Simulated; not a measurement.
# How much light NaCl reflects

NaCl (space group Fm3̄m, No. 225), with a = 5.620 Å. The run used PBE, for independent particles, on a mesh of 14 × 14 × 14 k-points, with Gaussian lines of 0.25 eV full width. The curve follows from the dielectric function.

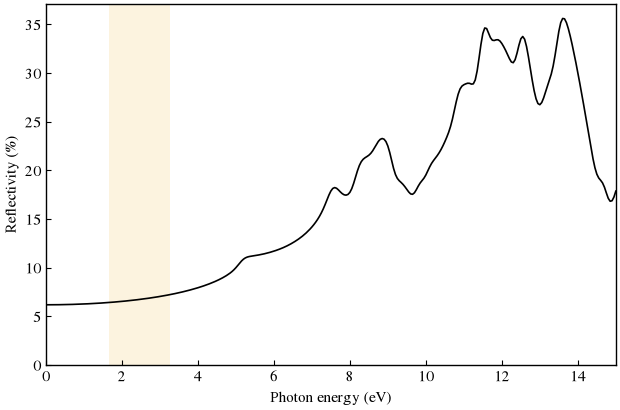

At normal incidence a surface in air reflects 6.5 % of light of 2.0 eV. Visible light is shaded. All of it lies below the calculated gap, so a perfect crystal would be colourless at this level.

Excitons, which would raise the index near the gap, are left out. Local fields are left out too. Since PBE tends to underestimate gaps, a measured index is probably lower.

Measured cost: 6.2 s on 4 threads of Arm Neoverse V1, shared host (SCF and optical response, PBE, NaCl, 2 atoms, k-mesh 7×7×7, cutoff 420 eV, dense mesh 14×14×14).
